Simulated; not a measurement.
**interstitial B in Si: molecular dynamics**

Purpose: to see whether the interstitial stays in its void or moves on. The start is relaxed first. Runs: 80 steps of 1 fs under a Langevin thermostat at 600 K; 40 steps of 1.5 fs at constant energy, with velocities drawn for 840 K. The host cell (Fd-3m) has 16 atoms; the extra atom is the last.

The COD entry's cell or inner coordinates are ideal or old and differ from later refinements, so a difference from it is no clean test against experiment.

Program: an electronic-structure code. Level of theory: DFT PBE+D3(BJ), plane waves, PAW, scalar-relativistic, collinear spin. These are calculated values, not measurements.

### 1 The structure to begin with

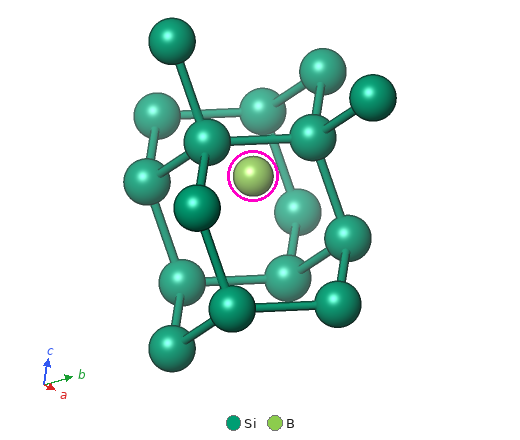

The starting structure, seen slightly off an axis (silicon teal, boron green). Each atom of the cell is drawn once, at one copy chosen for all pictures, so bonds across the cell's faces may be missing. Ringed: B17.

The coordinates stand in the first input below.

### 2 Preparing the start

input.yaml reads:

```yaml
accuracy: low
crystal:
  lattice:
    - [0.0, 5.42712, 5.42712]
    - [5.42712, 0.0, 5.42712]
    - [5.42712, 5.42712, 0.0]
  atoms:
    - { symbol: Si, position: [0.375, 0.375, 0.375] }
    - { symbol: Si, position: [0.25, 0.25, 0.25] }
    - { symbol: Si, position: [0.375, 0.375, 0.875] }
    - { symbol: Si, position: [0.25, 0.25, 0.75] }
    - { symbol: Si, position: [0.375, 0.875, 0.375] }
    - { symbol: Si, position: [0.25, 0.75, 0.25] }
    - { symbol: Si, position: [0.375, 0.875, 0.875] }
    - { symbol: Si, position: [0.25, 0.75, 0.75] }
    - { symbol: Si, position: [0.875, 0.375, 0.375] }
    - { symbol: Si, position: [0.75, 0.25, 0.25] }
    - { symbol: Si, position: [0.875, 0.375, 0.875] }
    - { symbol: Si, position: [0.75, 0.25, 0.75] }
    - { symbol: Si, position: [0.875, 0.875, 0.375] }
    - { symbol: Si, position: [0.75, 0.75, 0.25] }
    - { symbol: Si, position: [0.875, 0.875, 0.875] }
    - { symbol: Si, position: [0.75, 0.75, 0.75] }
    - { symbol: B, position: [0.1364274, 0.1229152, 0.6313565], spin: 1.0 }
magnetization:
  spin_polarized: true
basis:
  ecutwfc: 420.0
kpoints:
  mp_grid: { grid: [2, 2, 2] }
hamiltonian:
  xc: pbe
  dispersion: d3bj
scf:
  occupations: { method: fermi_dirac, width: 0.05 }
  lower_state_search: "off"
relax:
  f_tol: 0.08
  max_steps: 25
  adjacent_minimum: "off"
```

The run is started by

```bash
dft run input.yaml --threads 1 --pin off --max-ram 3072MiB --backend cpu --events-out ev --progress --plain --runs-dir out
```

Log (excerpt; [...] marks lines left out):

```text
Warning: RAYON_NUM_THREADS=1 ignored (pool sized by the plan → 1); use --threads N
[...]
Pseudopotentials: kind: paw
Pseudopotential: Si, paw, valence charge 4, recommended cutoff 420 eV (normal), Si.paw
Pseudopotential: B, paw, valence charge 3, recommended cutoff 420 eV (normal), B.paw
Functional definition: PBE
[...]
Crystal: 17 atoms, lattice volume = 319.697 Å³
Basis set: ecut = 420 eV, 6231 PW (Γ), exchange–correlation on 108×108×108 points (8 copies of the dense FFT grid, shifted against one another)
Bands: 51, of which v1, the nominal top of the filled ones, is band 34 counted from 1 (33 counted from 0)
Symmetry: 1 space group operations
Space group: P1 (ITA 1), of the structure as read, at distance tolerance 6.8e-5 Å
Magnetic group: BNS 1.1 (UNI 1), of the structure as read, at distance tolerance 6.8e-5 Å
k-points: 8
[...]
WARN: the starting moments were not kept: the SCF closed with an absolute magnetisation of 9.8e-4 μB, where they sum to 1 μB in size (1 site). That is at most 0.1 of that sum. Measured as dr2_m measures the in/out step, that magnetisation stands 4.7e-8 eV from none, at or under the [...]
relax step   1: F+E_penalty+E_count = -10329.25835197 eV  Δ(F+E_penalty+E_count) = +0.000e0 eV  max|allowed force component| = 3.851e-1 eV/Å  Δτ_max = 0.0000 Å  (13 SCF iters, dr2 threshold 1.00e-4 eV, accepted)
[...]
relax step   2: F+E_penalty+E_count = -10329.31152941 eV  Δ(F+E_penalty+E_count) = -5.318e-2 eV  max|allowed force component| = 1.697e-1 eV/Å  Δτ_max = 0.0344 Å  (5 SCF iters, dr2 threshold 9.27e-6 eV, accepted)
[...]
relax step   3: F+E_penalty+E_count = -10329.32844416 eV  Δ(F+E_penalty+E_count) = -1.691e-2 eV  max|allowed force component| = 4.059e-2 eV/Å  Δτ_max = 0.0381 Å  (8 SCF iters, accepted)
[...]
spin=Collinear: Resta preconditioning applied to the charge; magnetization (m = ρ↑ − ρ↓) channel mixes plain (no charge-response kernel on spin).
```

### 3 The log goes on: start relaxed

Output, continued:

```text
the starting moments were not kept: the SCF closed with an absolute magnetisation of 1.2e-5 μB, where they sum to 1 μB in size (1 site). That is at most 0.1 of that sum. Measured as dr2_m measures the in/out step, that magnetisation stands 8.3e-12 eV from none, at or under the dr2_threshold of 1.0e-7 eV: it is no larger than a step whose dr2_m would equal this threshold.
relax step   4: F+E_penalty+E_count = -10329.32995544 eV  Δ(F+E_penalty+E_count) = -1.511e-3 eV  max|allowed force component| = 6.968e-2 eV/Å  Δτ_max = 0.0110 Å  (8 SCF iters, accepted)
preconditioner: auto → Kerker (q_TF=auto, 2.103 Å⁻¹)  [metal: Δε(μ)=0.181 eV  Ē_g=7.960 eV  σ=0.050 eV  W_gap=0.50  n_scr=58 (ndim 8)  ℏωp=17.0 eV  f_vac=0.000  D(μ)=3.43/eV (n_scr^D=14)]
spin=Collinear: Kerker preconditioning applied to the charge; magnetization (m = ρ↑ − ρ↓) channel mixes plain (no charge-response kernel on spin).
the starting moments were not kept: the SCF closed with an absolute magnetisation of 2.5e-5 μB, where they sum to 1 μB in size (1 site). That is at most 0.1 of that sum. Measured as dr2_m measures the in/out step, that magnetisation stands 2.4e-11 eV from none, at or under the dr2_threshold of 1.0e-7 eV: it is no larger than a step whose dr2_m would equal this threshold.
relax step   5: F+E_penalty+E_count = -10329.33614227 eV  Δ(F+E_penalty+E_count) = -6.187e-3 eV  max|allowed force component| = 1.252e-1 eV/Å  Δτ_max = 0.0565 Å  (9 SCF iters, accepted)
preconditioner: auto → Resta (q_TF=auto, 2.103 Å⁻¹)  ε∞=5.6  [insulator: Δε(μ)=0.126 eV  Ē_g=7.965 eV  σ=0.050 eV  W_gap=0.56  n_scr=58 (ndim 8)  ℏωp=17.0 eV  f_vac=0.000  D(μ)=2.26/eV (n_scr^D=8)  ε∞_Penn≈5.6]
spin=Collinear: Resta preconditioning applied to the charge; magnetization (m = ρ↑ − ρ↓) channel mixes plain (no charge-response kernel on spin).
the starting moments were not kept: the SCF closed with an absolute magnetisation of 2.7e-4 μB, where they sum to 1 μB in size (1 site). That is at most 0.1 of that sum. Measured as dr2_m measures the in/out step, that magnetisation stands 4.2e-9 eV from none, at or under the dr2_threshold of 1.6e-5 eV: it is no larger than a step whose dr2_m would equal this threshold.
relax step   6: F+E_penalty+E_count = -10329.35940919 eV  Δ(F+E_penalty+E_count) = -2.327e-2 eV  max|allowed force component| = 1.535e-1 eV/Å  Δτ_max = 0.1230 Å  (8 SCF iters, dr2 threshold 1.57e-5 eV, accepted)
preconditioner: auto → Resta (q_TF=auto, 2.103 Å⁻¹)  ε∞=5.6  [insulator: Δε(μ)=0.151 eV  Ē_g=7.968 eV  σ=0.050 eV  W_gap=0.63  n_scr=58 (ndim 8)  ℏωp=17.0 eV  f_vac=0.000  D(μ)=2.24/eV (n_scr^D=8)  ε∞_Penn≈5.6]
spin=Collinear: Resta preconditioning applied to the charge; magnetization (m = ρ↑ − ρ↓) channel mixes plain (no charge-response kernel on spin).
the starting moments were not kept: the SCF closed with an absolute magnetisation of 2.2e-4 μB, where they sum to 1 μB in size (1 site). That is at most 0.1 of that sum. Measured as dr2_m measures the in/out step, that magnetisation stands 3.0e-9 eV from none, at or under the dr2_threshold of 2.4e-5 eV: it is no larger than a step whose dr2_m would equal this threshold.
relax step   7: F+E_penalty+E_count = -10329.37511663 eV  Δ(F+E_penalty+E_count) = -1.571e-2 eV  max|allowed force component| = 1.710e-1 eV/Å  Δτ_max = 0.1006 Å  (7 SCF iters, dr2 threshold 2.36e-5 eV, accepted)
preconditioner: auto → Resta (q_TF=auto, 2.103 Å⁻¹)  ε∞=5.5  [insulator: Δε(μ)=0.121 eV  Ē_g=7.975 eV  σ=0.050 eV  W_gap=0.51  n_scr=58 (ndim 8)  ℏωp=17.0 eV  f_vac=0.000  D(μ)=2.85/eV (n_scr^D=14)  ε∞_Penn≈5.5]
spin=Collinear: Resta preconditioning applied to the charge; magnetization (m = ρ↑ − ρ↓) channel mixes plain (no charge-response kernel on spin).
preconditioner: auto → Kerker (q_TF=auto, 2.103 Å⁻¹)  [metal: Δε(μ)=0.119 eV  Ē_g=7.975 eV  σ=0.050 eV  W_gap=0.50  n_scr=58 (ndim 8)  ℏωp=17.0 eV  f_vac=0.000  D(μ)=2.91/eV (n_scr^D=14)]
spin=Collinear: Kerker preconditioning applied to the charge; magnetization (m = ρ↑ − ρ↓) channel mixes plain (no charge-response kernel on spin).
the starting moments were not kept: the SCF closed with an absolute magnetisation of 1.3e-4 μB, where they sum to 1 μB in size (1 site). That is at most 0.1 of that sum. Measured as dr2_m measures the in/out step, that magnetisation stands 7.8e-10 eV from none, at or under the dr2_threshold of 2.9e-5 eV: it is no larger than a step whose dr2_m would equal this threshold.
relax step   8: F+E_penalty+E_count = -10329.38550996 eV  Δ(F+E_penalty+E_count) = -1.039e-2 eV  max|allowed force component| = 8.205e-2 eV/Å  Δτ_max = 0.0657 Å  (6 SCF iters, dr2 threshold 2.92e-5 eV, accepted)
preconditioner: auto → Resta (q_TF=auto, 2.103 Å⁻¹)  ε∞=5.5  [insulator: Δε(μ)=0.237 eV  Ē_g=7.981 eV  σ=0.050 eV  W_gap=0.51  n_scr=58 (ndim 8)  ℏωp=17.0 eV  f_vac=0.000  D(μ)=3.60/eV (n_scr^D=14)  ε∞_Penn≈5.5]
spin=Collinear: Resta preconditioning applied to the charge; magnetization (m = ρ↑ − ρ↓) channel mixes plain (no charge-response kernel on spin).
the starting moments were not kept: the SCF closed with an absolute magnetisation of 3.9e-5 μB, where they sum to 1 μB in size (1 site). That is at most 0.1 of that sum. Measured as dr2_m measures the in/out step, that magnetisation stands 6.3e-11 eV from none, at or under the dr2_threshold of 1.0e-7 eV: it is no larger than a step whose dr2_m would equal this threshold.
relax step   9: F+E_penalty+E_count = -10329.39088857 eV  Δ(F+E_penalty+E_count) = -5.379e-3 eV  max|allowed force component| = 5.912e-2 eV/Å  Δτ_max = 0.0487 Å  (9 SCF iters, accepted)
preconditioner: auto → Resta (q_TF=auto, 2.103 Å⁻¹)  ε∞=5.5  [insulator: Δε(μ)=0.197 eV  Ē_g=7.988 eV  σ=0.050 eV  W_gap=0.52  n_scr=58 (ndim 8)  ℏωp=17.0 eV  f_vac=0.000  D(μ)=3.60/eV (n_scr^D=14)  ε∞_Penn≈5.5]
spin=Collinear: Resta preconditioning applied to the charge; magnetization (m = ρ↑ − ρ↓) channel mixes plain (no charge-response kernel on spin).
the starting moments were not kept: the SCF closed with an absolute magnetisation of 3.4e-5 μB, where they sum to 1 μB in size (1 site). That is at most 0.1 of that sum. Measured as dr2_m measures the in/out step, that magnetisation stands 4.9e-11 eV from none, at or under the dr2_threshold of 1.0e-7 eV: it is no larger than a step whose dr2_m would equal this threshold.
relax step  10: F+E_penalty+E_count = -10329.39256084 eV  Δ(F+E_penalty+E_count) = -1.672e-3 eV  max|allowed force component| = 3.656e-1 eV/Å  Δτ_max = 0.1952 Å  (10 SCF iters, accepted)
preconditioner: auto → Resta (q_TF=auto, 2.103 Å⁻¹)  ε∞=5.5  [insulator: Δε(μ)=0.187 eV  Ē_g=7.985 eV  σ=0.050 eV  W_gap=0.53  n_scr=58 (ndim 8)  ℏωp=17.0 eV  f_vac=0.000  D(μ)=3.62/eV (n_scr^D=14)  ε∞_Penn≈5.5]
spin=Collinear: Resta preconditioning applied to the charge; magnetization (m = ρ↑ − ρ↓) channel mixes plain (no charge-response kernel on spin).
the starting moments were not kept: the SCF closed with an absolute magnetisation of 3.6e-4 μB, where they sum to 1 μB in size (1 site). That is at most 0.1 of that sum. Measured as dr2_m measures the in/out step, that magnetisation stands 3.8e-9 eV from none, at or under the dr2_threshold of 6.9e-5 eV: it is no larger than a step whose dr2_m would equal this threshold.
relax step  11: F+E_penalty+E_count = -10329.40171874 eV  Δ(F+E_penalty+E_count) = -9.158e-3 eV  max|allowed force component| = 6.717e-2 eV/Å  Δτ_max = 0.0732 Å  (7 SCF iters, dr2 threshold 6.94e-5 eV, accepted)
preconditioner: auto → Resta (q_TF=auto, 2.103 Å⁻¹)  ε∞=5.5  [insulator: Δε(μ)=0.194 eV  Ē_g=7.984 eV  σ=0.050 eV  W_gap=0.53  n_scr=58 (ndim 8)  ℏωp=17.0 eV  f_vac=0.000  D(μ)=3.48/eV (n_scr^D=14)  ε∞_Penn≈5.5]
spin=Collinear: Resta preconditioning applied to the charge; magnetization (m = ρ↑ − ρ↓) channel mixes plain (no charge-response kernel on spin).
the starting moments were not kept: the SCF closed with an absolute magnetisation of 1.7e-5 μB, where they sum to 1 μB in size (1 site). That is at most 0.1 of that sum. Measured as dr2_m measures the in/out step, that magnetisation stands 1.0e-11 eV from none, at or under the dr2_threshold of 1.0e-7 eV: it is no larger than a step whose dr2_m would equal this threshold.
relax step  12: F+E_penalty+E_count = -10329.40171875 eV  Δ(F+E_penalty+E_count) = -1.050e-8 eV  max|allowed force component| = 6.717e-2 eV/Å  Δτ_max = 0.0000 Å  (4 SCF iters, accepted)
Magnetization: -0.0000 μB (33.5000 up, 33.5000 down)
Absolute magnetization: 0.0000 μB (∫|ρ↑−ρ↓|, with the PAW one-centre terms)
Spin contamination: 0.0000 ħ² per cell (⟨S²⟩ above its minimum at these occupations)
Per-site moments (μB) at R_I (Å): [(-3.5893353255422324e-7, 0.9627991201269078), (3.1571689875457894e-8, 0.9626124708533916), (-5.442958902463674e-7, 0.9720176772827271), (6.896779446317996e-8, 0.8549781242469601), (-3.367828088346621e-7, 0.9626795606594972), (-1.8716795186304497e-7, 0.9615864293224863), (-6.55220092605167e-7, 0.8906019014700521), (7.620626078475005e-8, 0.8628429056291195), (-6.43848134893744e-8, 0.9626124708533916), (9.040879429226131e-8, 0.9633902090347883), (-1.592960095914541e-7, 0.9635536210162157), (2.5932287258452598e-8, 0.9633384763475955), (-2.3891573980968238e-8, 0.9668526162415122), (8.961163654975556e-8, 0.9626795606594972), (-1.4271440979952567e-7, 0.9633384763475955), (2.8156797539416442e-8, 0.9587014621334111), (-2.1121380890929344e-6, 0.8549781242469601)]
Free energy (F): -10329.401719 eV
Harris-Foulkes:  -10329.401719 eV  (|F-HF|=9.09e-12)
[...]
Internal energy: -10329.373117 eV  (E = F + TS)
E sigma→0 (E₀):  -10329.387418 eV
Entropy (-TS):   -0.028602 eV (-1.682 meV/atom)
Fermi energy:    6.906321 eV
--- Per-component energies (eV) ---
  E_band       = 96.878035
  E_kinetic    = 697.597721
  E_local      = -477.966972  (includes V_loc(G=0)·N_el)
  E_nonlocal   = 429.496667
  E_hartree    = 139.135655
  E_xc         = -916.394539
  E_vxc        = -787.833798  (∫ρ·V_xc dr)
  E_paw        = -8283.548976  (= ΣΔE_a)
  E_vpaw       = -42.686944  (= ΣTr[D̂ρ^β])
  E_aug_tail   = 0.000093  (compensation charges beyond the density's cutoff)
  E_ewald      = -1912.340340
  E_disp       = -5.352426  (pairwise vdW)
  E_smearing   = -0.028602  (= −TS)
  E_closure    = -0.000000  (closes the sum)
  Σ components = -10329.401719   (vs F -10329.401719, Δ=0.00e0)
--- Forces (eV/Å), atoms counted from 1 ---
  atom   1  Si    -0.01307445     0.00494280    -0.01958525
  atom   2  Si    -0.02356668    -0.04721607     0.02328771
  atom   3  Si     0.00330305     0.02547344     0.00261300
  atom   4  Si     0.04628644     0.01783898     0.05252311
  atom   5  Si     0.04125017     0.00896875     0.00283710
  atom   6  Si    -0.00357162    -0.02530187     0.00489363
  atom   7  Si    -0.00482326     0.01827015    -0.00802021
  atom   8  Si    -0.00636215    -0.00617694     0.00269631
  atom   9  Si     0.00234021     0.02086656    -0.01529484
  atom  10  Si    -0.01207745    -0.00552323     0.00182315
  atom  11  Si    -0.00408792    -0.01546721    -0.01971143
  atom  12  Si    -0.01250936     0.01859116     0.01728999
  atom  13  Si     0.00600216     0.00184251     0.00441587
  atom  14  Si     0.00034679    -0.00413030     0.00985356
  atom  15  Si     0.00319650    -0.01488308     0.01510274
  atom  16  Si     0.00585747    -0.01447938    -0.00755508
  atom  17  B     -0.02851003     0.01638272    -0.06716917
  max |Σ_I F_I| component: 1.00e-6 eV/Å
--- Relaxed structure (12 steps of the walk, 12 accepted, 0 SCFs on fresh bases) ---
  F+E_penalty+E_count = -10329.40171875 eV   max|allowed force component| = 6.717e-2 eV/Å
  atoms:
    - { symbol: Si, position: [0.3741431001909229, 0.38120857199484803, 0.3700969618085479] }
    - { symbol: Si, position: [0.2429226180051428, 0.24561685516558074, 0.26500296507187315] }
    - { symbol: Si, position: [0.37596070345013866, 0.3709781541912127, 0.8857230455980596] }
    - { symbol: Si, position: [0.2415919782804935, 0.2633576797621493, 0.7443886438957152] }
    - { symbol: Si, position: [0.3747915288916435, 0.8738503600971301, 0.36840285391055605] }
    - { symbol: Si, position: [0.2427538042561665, 0.7551905725658214, 0.24548658714356125] }
    - { symbol: Si, position: [0.37918267533876715, 0.8740213163865355, 0.8737410984491302] }
    - { symbol: Si, position: [0.2415272198839981, 0.7546081821226176, 0.7423753458761064] }
    - { symbol: Si, position: [0.8708160202559752, 0.37690623764637227, 0.3755500231216973] }
    - { symbol: Si, position: [0.7468233405762443, 0.2559689675707238, 0.24712440819564663] }
    - { symbol: Si, position: [0.8679641871662466, 0.3811739337129604, 0.8738291423842182] }
    - { symbol: Si, position: [0.7517546190429452, 0.2502985960663607, 0.7482788320528654] }
    - { symbol: Si, position: [0.8684139907723484, 0.881945836543537, 0.36726189723318925] }
    - { symbol: Si, position: [0.7471884978965182, 0.7500804210979299, 0.246408895075385] }
    - { symbol: Si, position: [0.8680813471269184, 0.877746170621778, 0.8734622749952022] }
    - { symbol: Si, position: [0.749933079315003, 0.7546368725526071, 0.7413158376205329] }
    - { symbol: B, position: [0.19257868955052782, 0.07532647190183417, 0.6629076875677126] }
```

Run time: 3.5 min. Hardware: 1 thread of Arm Neoverse V1, shared host; peak memory 0.69 GiB.

The steps of the relaxation:

| step | energy from step 1 (eV/cell) | largest force component (eV/Å) |
| --- | --- | --- |
| 1 | 0.0000 | 0.3851 |
| 2 | -0.0532 | 0.1697 |
| 3 | -0.0701 | 0.0406 |
| 4 | -0.0716 | 0.0697 |
| 5 | -0.0778 | 0.1252 |
| 6 | -0.1011 | 0.1535 |
| 7 | -0.1168 | 0.1710 |
| 8 | -0.1272 | 0.0820 |
| 9 | -0.1325 | 0.0591 |
| 10 | -0.1342 | 0.3656 |
| 11 | -0.1434 | 0.0672 |
| 12 | -0.1434 | 0.0672 |

Step 1 is the start. Step 12 solves the same geometry again.

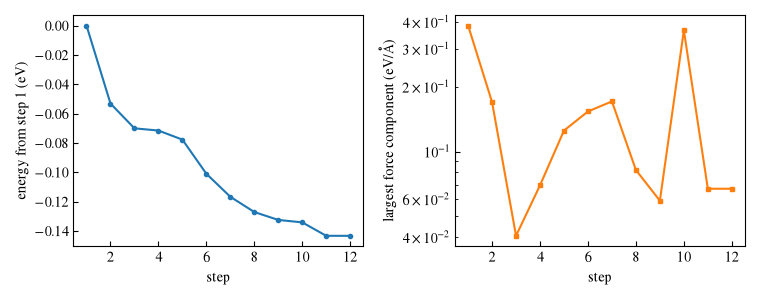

Energy and largest force along the relaxation.

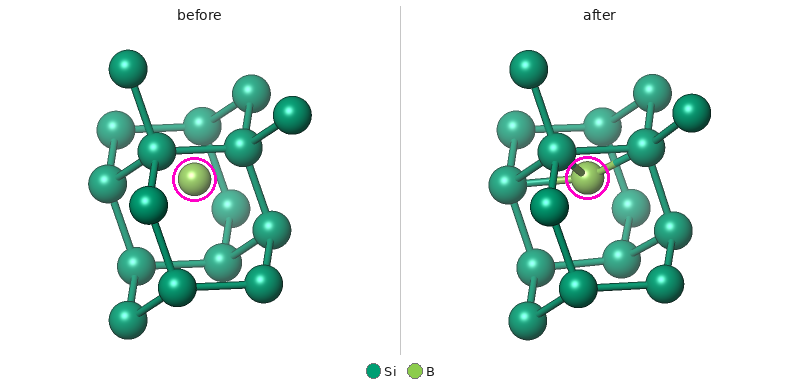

Before and after, at one scale. Each atom of the cell is drawn once, at one copy chosen for all pictures, so bonds across the cell's faces may be missing.

The atom that moved most is B17, by 0.49 Å.

### 4 Run 1

80 steps of 1 fs under a Langevin thermostat at 600 K, from the relaxed start.

input.yaml reads:

```yaml
accuracy: low
crystal:
  lattice:
    - [0.0, 5.42712, 5.42712]
    - [5.42712, 0.0, 5.42712]
    - [5.42712, 5.42712, 0.0]
  atoms:
    - { symbol: Si, position: [0.3741431, 0.38120857, 0.37009696] }
    - { symbol: Si, position: [0.24292262, 0.24561686, 0.26500297] }
    - { symbol: Si, position: [0.3759607, 0.37097815, 0.88572305] }
    - { symbol: Si, position: [0.24159198, 0.26335768, 0.74438864] }
    - { symbol: Si, position: [0.37479153, 0.87385036, 0.36840285] }
    - { symbol: Si, position: [0.2427538, 0.75519057, 0.24548659] }
    - { symbol: Si, position: [0.37918268, 0.87402132, 0.8737411] }
    - { symbol: Si, position: [0.24152722, 0.75460818, 0.74237535] }
    - { symbol: Si, position: [0.87081602, 0.37690624, 0.37555002] }
    - { symbol: Si, position: [0.74682334, 0.25596897, 0.24712441] }
    - { symbol: Si, position: [0.86796419, 0.38117393, 0.87382914] }
    - { symbol: Si, position: [0.75175462, 0.2502986, 0.74827883] }
    - { symbol: Si, position: [0.86841399, 0.88194584, 0.3672619] }
    - { symbol: Si, position: [0.7471885, 0.75008042, 0.2464089] }
    - { symbol: Si, position: [0.86808135, 0.87774617, 0.87346227] }
    - { symbol: Si, position: [0.74993308, 0.75463687, 0.74131584] }
    - { symbol: B, position: [0.19257869, 0.07532647, 0.66290769] }
magnetization:
  spin_polarized: true
basis:
  ecutwfc: 420.0
kpoints:
  mp_grid: { grid: [2, 2, 2] }
hamiltonian:
  xc: pbe
  dispersion: d3bj
scf:
  occupations: { method: fermi_dirac, width: 0.05 }
  lower_state_search: "off"
md:
  timestep: 1
  n_steps: 80
  ensemble: nvt_langevin
  temperature: 600.0
  initial_velocities: maxwell_boltzmann
  seed: 971404
  friction: 0.05
```

The run is started by

```bash
dft run input.yaml --threads 1 --pin off --max-ram 3072MiB --backend cpu --events-out ev --progress --plain --runs-dir out
```

Log (excerpt; [...] marks lines left out):

```text
Warning: md: disabling space-group detection — thermal motion breaks the input geometry's symmetry, so no spatial operation reduces the k-mesh or symmetrises the density; time reversal is kept, so that k and −k are solved as one point where they differ and the mesh holds both, and exact [...]
Warning: RAYON_NUM_THREADS=1 ignored (pool sized by the plan → 1); use --threads N
[...]
Pseudopotentials: kind: paw
Pseudopotential: Si, paw, valence charge 4, recommended cutoff 420 eV (normal), Si.paw
Pseudopotential: B, paw, valence charge 3, recommended cutoff 420 eV (normal), B.paw
[...]
spin=Collinear: Resta preconditioning applied to the charge; magnetization (m = ρ↑ − ρ↓) channel mixes plain (no charge-response kernel on spin).
[...]
md step     0: t =     0.00 fs  T =   564.7 K  F+E_penalty+E_count = -10329.40171874 eV  E_kin = 1.240896 eV  (12 SCF iters)
[...]
md step     1: t =     1.00 fs  T =   554.1 K  F+E_penalty+E_count = -10329.39533474 eV  E_kin = 1.217622 eV  (6 SCF iters)
[...]
SCF iter   1: F=—  HF=-10329.376471 eV  |F-HF|=—  |Δ(HF+E_count)|=         —  Δρ=4.03e-4 (↑4.03e-4 ↓4.03e-4)  dr2=2.68e-3  dr2_m=0.00e0  M=0.000 μB ∫|m|=0.000 μB  β_m=0.30  ethr=3.24e-6  ⟨swp⟩=3.0  Hψ=1761  notcnv=0  defer=1
[...]
```

### 5 The output, continued: dynamics from the start

The log, continued (excerpt; [...] marks lines left out):

```text
spin=Collinear: Resta preconditioning applied to the charge; magnetization (m = ρ↑ − ρ↓) channel mixes plain (no charge-response kernel on spin).
[...]
md step     2: t =     2.00 fs  T =   601.0 K  F+E_penalty+E_count = -10329.37576242 eV  E_kin = 1.320575 eV  (6 SCF iters)
[...]
md step    18: t =    18.00 fs  T =   347.9 K  F+E_penalty+E_count = -10328.83922638 eV  E_kin = 0.764388 eV  (6 SCF iters)
[...]
  atom   3  Si     0.17577933    -1.85230231     0.00476336
  atom   4  Si     0.64104637     0.26742340    -0.65068192
  atom   5  Si    -0.20348293    -1.19501036     0.34905751
  atom   6  Si     2.12238140    -0.56451882    -0.08410685
  atom   7  Si    -0.24989824    -0.18405745    -0.24566195
  atom   8  Si    -0.29903056     0.58941437    -0.41710274
[...]
--- MD trajectory: 80 steps, t = 0.0 → 80.0 fs ---
  final state: T = 480.6 K   F+E_penalty+E_count = -10328.35644521 eV   E_kin = 1.056026 eV
```

It took 9.6 min on 1 thread of Arm Neoverse V1, shared host; peak memory 0.66 GiB.

(Part 1 of 3 ends here.)
